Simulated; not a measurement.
# Ta_Ga in GaP: formation energy and charge states

Ta on a Ga site (Ta_Ga) in GaP (F4̄3m), in a supercell of 54 atoms. The total energies were computed with r²SCAN. Formation energies are given with chemical potentials of the pure elements. For Ga that is the Ga-rich limit. Other conditions shift all charge states alike, by an amount that depends on the compounds of Ta too. Each straight piece belongs to one charge state, whose charge is the slope; dots mark the transition levels.

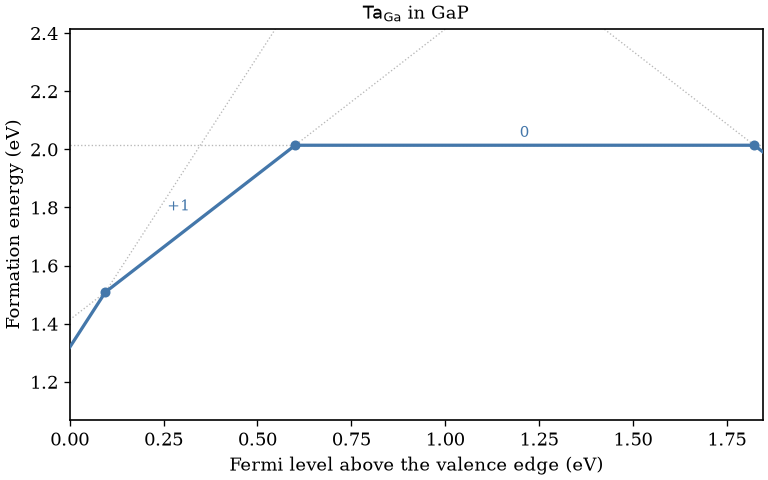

**Which charge state is the lowest with the Fermi level 0.4 eV above the valence edge, and what does the defect cost there?** +1, at 1.81 eV.

**Where is the level ε(+2/+1)?** 0.09 eV above the valence edge, which is 1.75 eV below the conduction edge.

**Does it act as a donor or an acceptor when the Fermi level is in the middle of the gap?** Neither: it is neutral there.

Levels within about 0.2 eV of a band edge can't be told from shallow ones in a cell of 54 atoms. Charge states from +2 to −1 were run. The corrections for finite cell size reach 0.83 eV. The gap is 1.85 eV in r²SCAN, as a rule still less than the measured one. Ta is taken from the pure element. If one of its compounds is more stable under these conditions, the defect costs more, by the same amount in every charge state.

Wall times in the study that this comes from, which may hold more runs than are used here, all on 4 threads of Intel Xeon Platinum 8259CL at 2.50GHz (Skylake/Cascade Lake), shared host:

| run | level | formula | atoms | charge | k-mesh | cutoff | runs | wall time |
| --- | --- | --- | --- | --- | --- | --- | --- | --- |
| relaxation of atoms | r2SCAN, spin-polarised | TaGa26P27 | 54 | -1 to +2 | 2×2×2 | 500 eV | 4 | 19 to 40 min each |
| relaxation of atoms | r2SCAN | TaGa26P27 | 54 | 0 to +2 | 2×2×2 | 500 eV | 2 | 7.7 to 16 min each |
| relaxation of atoms | r2SCAN | GaP | 2 | 0 | 6×6×6 | 500 eV | 1 | 3.6 s |
| SCF and fields at the nuclei, from a saved state | r2SCAN, spin-polarised | TaGa26P27 | 54 | -1 to +2 | 2×2×2 | 500 eV | 4 | 3.3 to 3.7 min each |
| SCF, from a saved state | r2SCAN | TaGa26P27 | 54 | 0 to +2 | 2×2×2 | 500 eV | 6 | 83 s to 33 min each |
| SCF and bands | r2SCAN | GaP | 2 | 0 | 6×6×6 | 500 eV | 1 | 5.6 s |
| place-levels (post-processing) | r2SCAN | TaGa26P27 | 54 | 0 | – | – | 1 | 1 s |

Each time is that of one step. Some steps read the files of earlier runs, which need not all be listed here.
